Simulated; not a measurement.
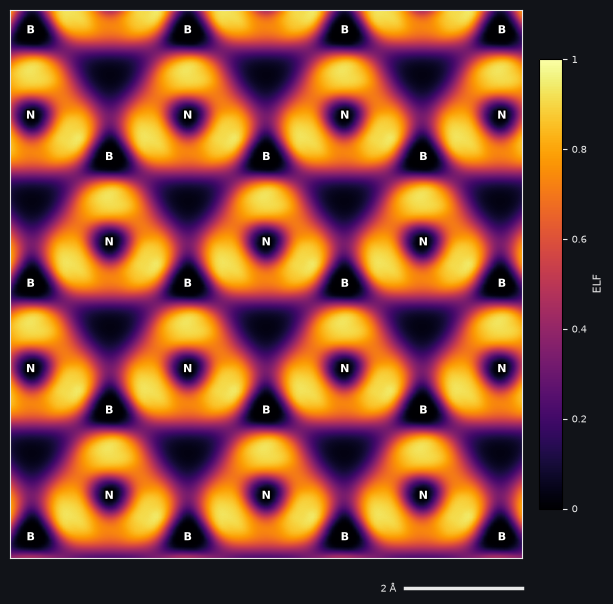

Figure. BN. ELF on the (001) plane of the conventional cell.

Space group Cmcm; changed on purpose from its base cell (normal strain along x +0.0733, normal strain along z +0.0367); computed pressure about −20 GPa in this cell; PAW files of the earlier set (soft_1).

Computed with DFT PBEsol, scalar-relativistic, plane waves, PAW.

Core electrons are frozen (PAW), and the valence fields are smoothed inside the atomic spheres.

### What do the fields say about this system?

- The section cuts through B and N sites.
- B–N (1.46 Å): the ELF peaks at about 0.95 between the atoms; a shared but strongly polarised pair.
- B–N (1.52 Å): the ELF peaks at about 0.95 between the atoms; a shared but strongly polarised pair.

### Does the calculation make it a metal, or give it a gap?

It is gapped, with a Kohn–Sham gap of 4.0 eV on the k-point mesh, an upper bound to the gap of this method.

Timing: the PBEsol relaxation behind this (4 atoms in its input) took 7.4 s of wall time on one thread of AMD EPYC 9R45 (Zen 5), with a peak memory of 0.42 GiB. The host was shared, and the program was a development build.
